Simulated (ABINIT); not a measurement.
RbBr (Fm-3m): refractive index against wavelength

The refractive index of RbBr (Fm-3m) below the direct gap (4.36 eV on the mesh) is read from one computed spectrum, n = √(Re ε).

Symmetry: Fm-3m, No. 225, cubic system. Conventional cell: a = 6.854 Å, b = 6.854 Å, c = 6.854 Å, α = 90.00°, β = 90.00°, γ = 90.00°. Around Rb on site a lie 6 Br at 3.43 Å. Br on site b has 6 Rb at 3.43 Å as nearest neighbours.

Method: ABINIT 10.8.3, PBE, independent particles, k-mesh 9×9×9, Lorentzian half width 0.05 eV.

Launch of the response step: `optic optic.abi`. The run took 1.9 min, its band step included, on 4 threads of Intel(R) Xeon(R) Platinum 8259CL CPU @ 2.50GHz (Skylake/Cascade Lake), with other jobs on the host.

| wavelength (nm) | photon energy E (eV) | n |
| --- | --- | --- |
| 1064 | 1.165 | 1.6904 |
| 850 | 1.459 | 1.6966 |
| 700 | 1.771 | 1.7050 |
| 633 | 1.959 | 1.7110 |
| 532 | 2.331 | 1.7255 |
| 450 | 2.755 | 1.7469 |
| 405 | 3.061 | ? |

In the single-oscillator model n² − 1 = E₀E_d/(E₀² − E²), so 1/(n² − 1) = E₀/E_d − E²/(E₀E_d) is linear in E².

Working, on the rows shown:

| x = E² (eV²) | y = 1/(n² − 1) |
| --- | --- |
| 1.35784 | 0.538372 |
| 2.12762 | 0.532353 |
| 3.13716 | 0.524377 |
| 3.83641 | 0.518801 |
| 5.43137 | 0.505727 |
| 7.59115 | 0.48741 |

Means: x̄ = 3.9136, ȳ = 0.51784. Σ(x − x̄)(y − ȳ) = -0.2138, Σ(x − x̄)² = 26.16. Slope = -0.2138 / 26.16 = -0.008175; intercept = ȳ − slope · x̄ = 0.54983. Turned back into n, the line misses the rows shown by at most 0.00044.

Predict the last column of the withheld row from the fit.

At x = 9.3718 the line gives y = 0.47322, that is 1.7644. The run gave 1.7665, so the extrapolation is off by 0.0021, 3 % of the range in the table.

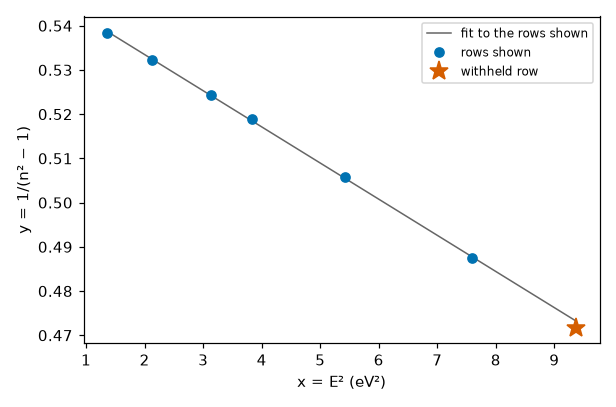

Refitted with all rows, the slope is -0.008323 and the intercept 0.55029. These give E₀ = √(intercept/−slope) = 8.13 eV and E_d = E₀/intercept = 14.8 eV; E₀ is 1.9 times the direct gap. The electronic limit at long wavelengths, without lattice vibrations, is n = √(1 + 1/intercept) = 1.678. The cell comes from an older database entry, whose edges can be off by a per cent or so. Excitons are left out and so are local fields; PBE gaps are as a rule too small. The values come from a sum over the points of one k-mesh and carry its error, which grows as the direct gap shrinks. Spin-orbit coupling is left out.
